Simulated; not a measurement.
# Do the potentials matter for GW? Si3N4 (Fd-3m) at Γ

Aim: G0W0 levels of Si3N4 (Fd-3m) at Γ with PAW set soft_1, hard PAW, norm-conserving and all-electron data.

Calculated with an electronic-structure code; G0W0 on PBE, plane waves, several kinds of atomic data.

## (1) Set-up

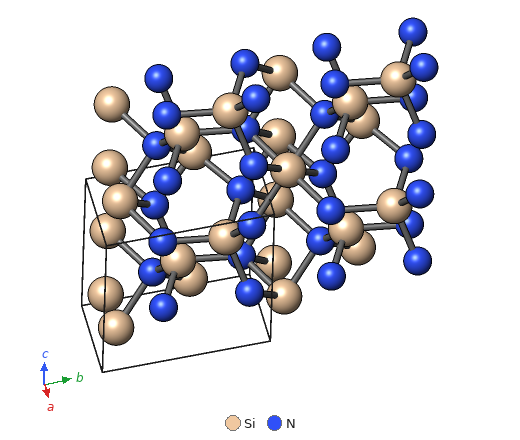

The starting structure, seen slightly off an axis (silicon light orange, nitrogen blue). 1×2×2 cells are drawn. Bonds to atoms that aren't drawn are left out.

Coordinates:

```cif
data_structure
_symmetry_space_group_name_H-M 'P 1'
_symmetry_Int_Tables_number 1
_cell_length_a 5.5065
_cell_length_b 5.5065
_cell_length_c 5.5065
_cell_angle_alpha 60.000
_cell_angle_beta 60.000
_cell_angle_gamma 60.000
_cell_volume 118.07
loop_
_atom_site_label
_atom_site_type_symbol
_atom_site_fract_x
_atom_site_fract_y
_atom_site_fract_z
_atom_site_occupancy
Si1 Si 0.12500 0.12500 0.62500 1
Si2 Si 0.12500 0.62500 0.12500 1
Si3 Si 0.62500 0.12500 0.12500 1
Si4 Si 0.12500 0.12500 0.12500 1
Si5 Si 0.75000 0.75000 0.75000 1
Si6 Si 0.50000 0.50000 0.50000 1
N7 N 0.36756 0.36756 0.36756 1
N8 N 0.35269 0.88244 0.88244 1
N9 N 0.88244 0.88244 0.35269 1
N10 N 0.88244 0.35269 0.88244 1
N11 N 0.36756 0.36756 0.89731 1
N12 N 0.36756 0.89731 0.36756 1
N13 N 0.88244 0.88244 0.88244 1
N14 N 0.89731 0.36756 0.36756 1
```

The cell and positions are those that the Materials Project relaxed with its own functionals (PBE, PBE+U or r2SCAN), kept fixed. This is not the form that Si3N4 usually takes at ambient conditions.

## (2) PAW set soft_1 data

G0W0 replaces the xc potential by the self-energy, built once from these orbitals. Only a window of levels is corrected, while the sums run over the empty bands that the input names. This step takes PAW set soft_1 files.

This step: G0W0 on PBE, plane waves, PAW; PAW set soft_1.

Contents of input.yaml:

```yaml
crystal:
  lattice:
    - [0.0, 3.893718, 3.893718]
    - [3.893718, 0.0, 3.893718]
    - [3.893718, 3.893718, 0.0]
  atoms:
    - { symbol: Si, position: [0.125, 0.125, 0.625] }
    - { symbol: Si, position: [0.125, 0.625, 0.125] }
    - { symbol: Si, position: [0.625, 0.125, 0.125] }
    - { symbol: Si, position: [0.125, 0.125, 0.125] }
    - { symbol: Si, position: [0.75, 0.75, 0.75] }
    - { symbol: Si, position: [0.5, 0.5, 0.5] }
    - { symbol: "N", position: [0.367563, 0.367563, 0.367563] }
    - { symbol: "N", position: [0.352689, 0.882437, 0.882437] }
    - { symbol: "N", position: [0.882437, 0.882437, 0.352689] }
    - { symbol: "N", position: [0.882437, 0.352689, 0.882437] }
    - { symbol: "N", position: [0.367563, 0.367563, 0.897311] }
    - { symbol: "N", position: [0.367563, 0.897311, 0.367563] }
    - { symbol: "N", position: [0.882437, 0.882437, 0.882437] }
    - { symbol: "N", position: [0.897311, 0.367563, 0.367563] }
kpoints:
  mp_grid: { grid: [2, 2, 2] }
hamiltonian:
  xc: pbe
  pseudopotentials: { kind: paw, paw: { folder: soft_1 } }
scf:
  occupations: { method: fixed }
gw:
  n_empty_bands: 492
  ecut_chi: 150.0
  qp_bands: [v6, c3]
  qp_kpoints: [[0, 0, 0]]
  screening: { model: contour_deformation }
```

Started as:

```console
> dft run input.yaml --threads 2 --pin off --max-ram 92160MiB --backend cuda --events-out ev --progress --plain --runs-dir out --devices 1 --max-vram 13GiB
```

Numbers of over 12 decimals in the logs are rounded to 6 here.

The log of the run:

```text
GPUs: using 1 of 1 available (devices: 1).
Engine: dft, x86_64-unknown-linux-gnu
Pseudopotentials: kind: paw
Pseudopotential: Si, paw, valence charge 4, recommended cutoff 420 eV (normal), soft_1/Si.paw
Pseudopotential: N, paw, valence charge 5, recommended cutoff 420 eV (normal), soft_1/N.paw
Functional definition: PBE
  parameter kappa = 0.804
  parameter beta = 0.066725
  exchange = pbe_x(kappa = kappa, mu = beta*pi^2/3)
  correlation = pbe_c(beta = beta)
device memory: the entry about to start is reckoned to put 1.7 GiB on a device that reports 33.8 GiB free (of which the cap on the GPU budget leaves the run 13.0 GiB)
GPU FFT provider: cuFFT
GPU libraries: cuBLAS 13.8.2, cuFFT 12.4.0, cuSOLVER 12.3.4
Crystal: 14 atoms, lattice volume = 118.066 Å³
Basis set: ecut = 420 eV, 2277 PW (Γ)
Bands: 46, of which v1, the nominal top of the filled ones, is band 32 counted from 1 (31 counted from 0)
Symmetry: 48 space group operations
Space group: Fd-3m (ITA 227), of the structure as read, at distance tolerance 4.9e-5 Å
k-points: 3 of 8
Non-local potential: Si, projectors of the file, l = 0: 2, l = 1: 2, l = 2: 1
Non-local potential: N, projectors of the file, l = 0: 2, l = 1: 2, l = 2: 1
PAW form: soft (Blöchl's): semilocal exchange-correlation on the pseudo side does not see the compensation charge
PAW one-centre angular grid: Si, 110 points (default); XC on 64 Gauss nodes
PAW one-centre angular grid: N, 110 points (default); XC on 64 Gauss nodes
Initial density: superposition of atomic densities (chi_scale 0.1, normalization cell, long waves kept (reshape's long-wave potential 0.00 eV rms))
Initial wavefunctions: pseudopotential atomic-orbital guess
GPU buffer pool allocated for 64000 grid points (all kernels)
GPU transforms: local potential and band sums: pruned to the plane-wave sphere, on 40×40×40
Functional: x = pbe(κ = 0.804, μ = 0.219515), c = pbe(β = 0.066725)
SCF iter   1: F=—  HF=-6907.929516 eV  |F-HF|=—  |Δ(HF+E_count)|=         —  Δρ=1.53e-1  dr2=2.86e1  ethr=3.10e-3  ⟨swp⟩=4.7  Hψ=571  notcnv=0  defer=29
preconditioner: auto → Resta (q_TF=auto, 2.464 Å⁻¹)  ε∞=3.9  [insulator: Δε(μ)=5.373 eV  Ē_g=15.963 eV  n_scr=26 (ndim 8)  ℏωp=27.3 eV  f_vac=0.000  ε∞_Penn≈3.9]
SCF iter   2: F=—  HF=-6899.399720 eV  |F-HF|=—  |Δ(HF+E_count)|=    8.53e0  Δρ=5.13e-2  dr2=2.05e0  ethr=3.10e-3  ⟨swp⟩=4.0  Hψ=367  notcnv=0  defer=30
SCF iter   3: F=—  HF=-6899.108905 eV  |F-HF|=—  |Δ(HF+E_count)|=   2.91e-1  Δρ=2.47e-2  dr2=3.79e-1  ethr=3.10e-3  ⟨swp⟩=3.0  Hψ=186  notcnv=0  defer=34
SCF iter   4: F=—  HF=-6899.107030 eV  |F-HF|=—  |Δ(HF+E_count)|=   1.88e-3  Δρ=1.85e-3  dr2=3.91e-3  ethr=5.93e-4  ⟨swp⟩=2.0  Hψ=127  notcnv=0  defer=34
SCF iter   5: F=—  HF=-6899.110101 eV  |F-HF|=—  |Δ(HF+E_count)|=   3.07e-3  Δρ=6.42e-4  dr2=3.35e-4  ethr=6.11e-6  ⟨swp⟩=2.7  Hψ=215  notcnv=0  defer=34
SCF iter   6: F=—  HF=-6899.110435 eV  |F-HF|=—  |Δ(HF+E_count)|=   3.34e-4  Δρ=8.05e-5  dr2=8.66e-6  ethr=5.24e-7  ⟨swp⟩=2.0  Hψ=220  notcnv=0  defer=34
SCF iter   7: F=—  HF=-6899.110438 eV  |F-HF|=—  |Δ(HF+E_count)|=   3.08e-6  Δρ=1.32e-5  dr2=1.13e-7  ethr=1.35e-8  ⟨swp⟩=2.0  Hψ=213  notcnv=0  defer=28
SCF iter   8: F=-6899.110438 eV  HF=-6899.110438 eV  |F-HF|=4.68e-9  |Δ(HF+E_count)|=   1.35e-7  Δρ=2.23e-6  dr2=4.41e-9  ethr=1.56e-10  ⟨swp⟩=17.0  Hψ=821  notcnv=0
SCF 1 converged in 8 iterations: F = -6899.110438 eV  dr2 = 4.41e-9
[...]
device memory: the entry about to start is reckoned to put 2.2 GiB on a device that reports 33.8 GiB free (of which the cap on the GPU budget leaves the run 13.0 GiB)
NSCF: frozen V_eff on 3 k-points
[...]
device memory: the entry about to start is reckoned to put 3.3 GiB on a device that reports 33.8 GiB free (of which the cap on the GPU budget leaves the run 13.0 GiB)
NSCF: frozen V_eff on 3 k-points
G₀W₀ screening: q 1/3
[... further progress lines ...]
device memory: the entry about to start is reckoned to put 0.7 GiB on a device that reports 33.6 GiB free (of which the cap on the GPU budget leaves the run 13.0 GiB)
NSCF: frozen V_eff on 1 k-points
device memory: the entry about to start is reckoned to put 0.7 GiB on a device that reports 33.7 GiB free (of which the cap on the GPU budget leaves the run 13.0 GiB)
NSCF: frozen V_eff on 1 k-points
SCF converged after 8 iterations
Free energy (F): -6899.110438 eV
Harris-Foulkes:  -6899.110438 eV  (|F-HF|=4.68e-9)
Internal energy: -6899.110438 eV  (E = F + TS)
E sigma→0 (E₀):  -6899.110438 eV
Fermi energy:    10.987221 eV
--- Per-component energies (eV) ---
  E_band       = 274.227904
  E_kinetic    = 1344.792828
  E_local      = -1365.260133  (includes V_loc(G=0)·N_el)
  E_nonlocal   = 397.631507
  E_hartree    = 493.482411
  E_xc         = -831.856947
  E_vxc        = -914.178375  (∫ρ·V_xc dr)
  E_paw        = -4097.066404  (= ΣΔE_a)
  E_vpaw       = -175.729956  (= ΣTr[D̂ρ^β])
  E_aug_tail   = 0.007572  (compensation charges beyond the density's cutoff)
  E_ewald      = -2840.841273
  E_smearing   = -0.000000  (= −TS)
  E_closure    = -0.000000  (closes the sum)
  Σ components = -6899.110438   (vs F -6899.110438, Δ=0.00e0)
--- Band table (eV) ---
  k-point 0: bands = [... 28 lower, 10.8744, 10.9872, 10.9872, 10.9872, 14.3199, 14.3199, 14.3199, 15.8665, ... 10 higher]
  k-point 1: bands = [... 28 lower, 10.5526, 10.5526, 10.6951, 10.6951, 15.9026, 16.7392, 16.7392, 17.2126, ... 10 higher]
  k-point 2: bands = [... 28 lower, 9.9248, 9.9248, 10.6039, 10.6039, 17.6042, 17.6042, 17.9414, 17.9414, ... 10 higher]
--- G₀W₀: contour deformation, 6 samples at zero and on the imaginary axis and 0 off it, 8 q-points, 492 empty bands' worth ---
  eigenvalues of the whole cell's RPA ε∞ on this k-mesh (on a slab, of 1 + 4πα/V) = 6.1294, 6.1294, 6.1294; static W/v taken at q = 0 is 0.163149
  bands read: the sum over 524 bands ends inside a degenerate multiplet in 1 slot, whose members it reads at an even weight; the widest, k=0: bands 523 to 525 (counted from 1) at 2/3 each
    ik  band        ε_KS         Σx   Σc(E_QP)       V_xc       Z   E_QP_lin       E_QP  E_QP is
     0    27     10.8744   -22.3126     3.3384   -18.2072  0.7963    10.1034    10.1074  root
     0    28     10.8744   -22.3126     3.3384   -18.2072  0.7963    10.1034    10.1074  root
     0    29     10.8744   -22.3126     3.3384   -18.2072  0.7963    10.1034    10.1074  root
     0    30     10.9872   -22.6892     3.2452   -18.6949  0.7982    10.2345    10.2382  root
     0    31     10.9872   -22.6892     3.2452   -18.6949  0.7982    10.2345    10.2382  root
     0    32     10.9872   -22.6892     3.2452   -18.6949  0.7982    10.2345    10.2382  root
     0    33     14.3199    -8.3543    -4.4831   -13.3680  0.8317    14.8520    14.8505  root
     0    34     14.3199    -8.3543    -4.4831   -13.3680  0.8317    14.8520    14.8505  root
     0    35     14.3199    -8.3543    -4.4831   -13.3680  0.8317    14.8520    14.8505  root
```

Wall time 5.4 s (1 × NVIDIA H100 80GB HBM3 (shared by 6 runs) with 2 threads of AMD EPYC 7R13 (Zen 3), shared host); peak memory 1.1 GiB; 6.3 s of CPU time.

Reading the cycles: dr2 is the Hartree energy of the density residual (eV), the measure of convergence; HF is the Harris–Foulkes estimate of the energy, which meets the free energy F at convergence.

This step gave:

| Item | Value |
| --- | --- |
| bands summed | 524 |
| RPA ε∞ on this mesh (eigenvalues) | 6.129, 6.129, 6.129 |
| plane waves in the screening matrix | 531 |
| q-points in the mesh | 8 |
| least direct G0W0 gap on the computed points | 4.612 eV |

## (3) Hard PAW data

This step: G0W0 on PBE, plane waves, PAW.

Changes to input.yaml since step 2:

```diff
@@ -24,3 +24,3 @@
   xc: pbe
-  pseudopotentials: { kind: paw, paw: { folder: soft_1 } }
+  pseudopotentials: { kind: paw, source: dft }
 scf:
```

The log of the run:

```text
GPUs: using 1 of 1 available (devices: 1).
[...]
GPU FFT provider: cuFFT
GPU libraries: cuBLAS 13.8.2, cuFFT 12.4.0, cuSOLVER 12.3.4
Crystal: 14 atoms, lattice volume = 118.066 Å³
Basis set: ecut = 870 eV, 6855 PW (Γ)
Bands: 46, of which v1, the nominal top of the filled ones, is band 32 counted from 1 (31 counted from 0)
[... 1 set-up line left out ...]
[...]
k-points: 3 of 8
[...]
GPU buffer pool allocated for 157464 grid points (all kernels)
[...]
SCF iter   1: F=—  HF=-6907.161287 eV  |F-HF|=—  |Δ(HF+E_count)|=         —  Δρ=1.61e-1  dr2=3.01e1  ethr=3.10e-3  ⟨swp⟩=6.0  Hψ=659  notcnv=0  defer=29
[...]
SCF iter   8: F=-6898.573046 eV  HF=-6898.573046 eV  |F-HF|=4.14e-9  |Δ(HF+E_count)|=   9.86e-8  Δρ=2.28e-6  dr2=4.36e-9  ethr=1.56e-10  ⟨swp⟩=18.7  Hψ=937  notcnv=0
SCF 1 converged in 8 iterations: F = -6898.573046 eV  dr2 = 4.36e-9
[...]
NSCF: frozen V_eff on 3 k-points
[...]
G₀W₀ screening: q 1/3
[... further progress lines ...]
[...]
SCF converged after 8 iterations
Free energy (F): -6898.573046 eV
[...]
Internal energy: -6898.573046 eV  (E = F + TS)
E sigma→0 (E₀):  -6898.573046 eV
Fermi energy:    10.995491 eV
[...]
--- Band table (eV) ---
  k-point 0: bands = [... 28 lower, 10.8839, 10.9955, 10.9955, 10.9955, 14.3198, 14.3198, 14.3198, 15.8744, ... 10 higher]
  k-point 1: bands = [... 28 lower, 10.5607, 10.5607, 10.7047, 10.7047, 15.9078, 16.7468, 16.7468, 17.2126, ... 10 higher]
  k-point 2: bands = [... 28 lower, 9.9325, 9.9325, 10.6132, 10.6132, 17.6137, 17.6137, 17.9469, 17.9469, ... 10 higher]
[...]
0    27     10.8839   -22.2537     3.3216   -18.1799  0.7961    10.1278    10.1317  root
     0    28     10.8839   -22.2537     3.3216   -18.1799  0.7961    10.1278    10.1317  root
     0    29     10.8839   -22.2537     3.3216   -18.1799  0.7961    10.1278    10.1317  root
     0    30     10.9955   -22.6797     3.2321   -18.6893  0.7981    10.2333    10.2371  root
     0    31     10.9955   -22.6797     3.2321   -18.6893  0.7981    10.2333    10.2371  root
     0    32     10.9955   -22.6797     3.2321   -18.6893  0.7981    10.2333    10.2371  root
     0    33     14.3198    -8.2854    -4.4978   -13.3361  0.8314    14.8743    14.8727  root
     0    34     14.3198    -8.2854    -4.4978   -13.3361  0.8314    14.8743    14.8727  root
     0    35     14.3198    -8.2854    -4.4978   -13.3361  0.8314    14.8743    14.8727  root
```

Run time: 6.3 s. Hardware: 1 × NVIDIA H100 80GB HBM3 (shared by 6 runs) with 2 threads; peak memory 1.4 GiB; 7.2 s of CPU time.

Numbers from this step:

```
bands summed                                 : 524
RPA ε∞ on this mesh (eigenvalues)            : 6.130, 6.130, 6.130
plane waves in the screening matrix          : 531
q-points in the mesh                         : 8
least direct G0W0 gap on the computed points : 4.636 eV
```

## (4) Norm-conserving data

This step: G0W0 on PBE, plane waves, norm-conserving pseudopotentials.

Changes to input.yaml since step 3:

```diff
@@ -24,3 +24,3 @@
   xc: pbe
-  pseudopotentials: { kind: paw, source: dft }
+  pseudopotentials: { kind: nc }
 scf:
```

The log of the run:

```text
GPUs: using 1 of 1 available (devices: 1).
[...]
GPU FFT provider: cuFFT
GPU libraries: cuBLAS 13.8.2, cuFFT 12.4.0, cuSOLVER 12.3.4
Crystal: 14 atoms, lattice volume = 118.066 Å³
Basis set: ecut = 1240 eV, 11647 PW (Γ)
Bands: 46, of which v1, the nominal top of the filled ones, is band 32 counted from 1 (31 counted from 0)
[... 1 set-up line left out ...]
[...]
k-points: 3 of 8
[...]
0    30     11.0100   -22.6918     3.2403   -18.6919  0.7982    10.2466    10.2504  root
     0    31     11.0100   -22.6918     3.2403   -18.6919  0.7982    10.2466    10.2504  root
     0    32     11.0100   -22.6918     3.2403   -18.6919  0.7982    10.2466    10.2504  root
     0    33     14.3298    -8.3378    -4.4842   -13.3621  0.8317    14.8714    14.8698  root
     0    34     14.3298    -8.3378    -4.4842   -13.3621  0.8317    14.8714    14.8698  root
     0    35     14.3298    -8.3378    -4.4842   -13.3621  0.8317    14.8714    14.8698  root
[key lines of the parts left out:]
SCF converged after 8 iterations
Free energy (F): -3059.183479 eV
Fermi energy:    11.009969 eV
```

The job ended after 9.2 s (1 × NVIDIA H100 80GB HBM3 (shared by 6 runs) with 2 threads; peak memory 1.5 GiB; 7.8 s of CPU time).

Numbers from this step:

- bands summed: 524
- RPA ε∞ on this mesh (eigenvalues): 6.139, 6.139, 6.139
- plane waves in the screening matrix: 531
- least direct G0W0 gap on the computed points: 4.619 eV

## (5) All-electron data

This step: G0W0 on PBE, plane waves, all-electron datasets made for the crystal.

Changes to input.yaml since step 4:

```diff
@@ -24,3 +24,3 @@
   xc: pbe
-  pseudopotentials: { kind: nc }
+  pseudopotentials: { kind: all_electron }
 scf:
```

The log of the run:

```text
GPUs: using 1 of 1 available (devices: 1).
[...]
GPU FFT provider: cuFFT
GPU libraries: cuBLAS 13.8.2, cuFFT 12.4.0, cuSOLVER 12.3.4
Crystal: 14 atoms, lattice volume = 118.066 Å³
Basis set: ecut = 2640 eV, 36325 PW (Γ), exchange–correlation on 192×192×192 points (8 copies of the dense FFT grid, shifted against one another)
Bands: 84, of which v1, the nominal top of the filled ones, is band 70 counted from 1 (69 counted from 0)
[...]
0    68     12.6649   -22.6956     3.2264   -18.6970  0.7995    11.8889    11.8928  root
     0    69     12.6649   -22.6956     3.2264   -18.6970  0.7995    11.8889    11.8928  root
     0    70     12.6649   -22.6956     3.2264   -18.6970  0.7995    11.8889    11.8928  root
     0    71     15.9934    -8.3181    -4.5650   -13.3372  0.8331    16.4487    16.4476  root
     0    72     15.9934    -8.3181    -4.5650   -13.3372  0.8331    16.4487    16.4476  root
     0    73     15.9934    -8.3181    -4.5650   -13.3372  0.8331    16.4487    16.4476  root
[key lines of the parts left out:]
SCF converged after 8 iterations
Free energy (F): -59286.869147 eV
Fermi energy:    12.664940 eV
```

Elapsed: 18 s, on 1 × NVIDIA H100 80GB HBM3 (shared by 6 runs) with 2 threads; peak memory 3 GiB; 21 s of CPU time.

Numbers from this step:

- bands summed: 562
- RPA ε∞ on this mesh (eigenvalues): 6.162, 6.162, 6.162
- plane waves in the screening matrix: 531
- least direct G0W0 gap on the computed points: 4.555 eV

## (6) The levels at Γ

PBE levels at Γ, in eV from the top filled level at Γ, which need not be the valence top:

```tsv
band	PAW set soft_1	hard PAW	norm-conserving	all-electron
v6	-0.113	-0.112	-0.119	-0.117
v5	-0.113	-0.112	-0.119	-0.117
v4	-0.113	-0.112	-0.119	-0.117
v3	0.000	0.000	0.000	0.000
v2	0.000	0.000	0.000	0.000
v1	0.000	0.000	0.000	0.000
c1	3.333	3.324	3.320	3.329
c2	3.333	3.324	3.320	3.329
c3	3.333	3.324	3.320	3.329
```

G0W0 levels at Γ, in eV from the top filled level at Γ, which need not be the valence top:

```tsv
band	PAW set soft_1	hard PAW	norm-conserving	all-electron
v6	-0.131	-0.105	-0.137	-0.134
v5	-0.131	-0.105	-0.137	-0.134
v4	-0.131	-0.105	-0.137	-0.134
v3	0.000	0.000	0.000	0.000
v2	0.000	0.000	0.000	0.000
v1	0.000	0.000	0.000	0.000
c1	4.612	4.636	4.619	4.555
c2	4.612	4.636	4.619	4.555
c3	4.612	4.636	4.619	4.555
```

Times are wall times on 1 × NVIDIA H100 80GB HBM3 (shared by 6 runs) with 2 threads of AMD EPYC 7R13 (Zen 3), shared host, good to a factor of about two.

```tsv
data	cutoff (eV)	plane waves	electrons	time	host memory (GiB)
PAW set soft_1	420	2277	64.0	5.4 s	1.1
hard PAW	870	6855	64.0	6.3 s	1.4
norm-conserving	1240	11647	64.0	9.2 s	1.5
all-electron	2640	36325	140.0	18 s	3.0
```

## (7) What came out

```
PAW set soft_1  : direct gap at Γ 4.61 eV (start 3.33 eV)
hard PAW        : direct gap at Γ 4.64 eV (start 3.32 eV)
norm-conserving : direct gap at Γ 4.62 eV (start 3.32 eV)
all-electron    : direct gap at Γ 4.55 eV (start 3.33 eV)
settings        : 2×2×2 mesh, 492 empty bands, screening to 150 eV
```

What this shows: Against the all-electron run, the direct G0W0 gap at Γ differs by +0.06 eV (PAW set soft_1), +0.08 eV (hard PAW) and +0.06 eV (norm-conserving), and the starting gap by +0.004, −0.004 and −0.01 eV. The largest difference in any level is +0.08 eV, for c1 on hard PAW data. All runs share mesh, empty bands and screening cutoff, which are modest; harder data converge more slowly in bands, so part of the differences is basis error.

[Paths, hosts, dates, memory and timing lines, banners, echoed tables and standing remarks are left out of the program output.]

[Logs are printed without paths, hosts, clocks, repeated set-up lines and the standing remarks that a program may print on its own settings, such as how far it seeks lower states.]

[Runs of the session that timed out or met a known fault of the program may be left out.]

[Cells called generated may have been cut or substituted from an entry of the Crystallography Open Database or the Materials Project.]

[Hosts, paths, dates, database ids (printed as entryN), source tags and the programs' standing remarks are cut or masked in the printed files.]
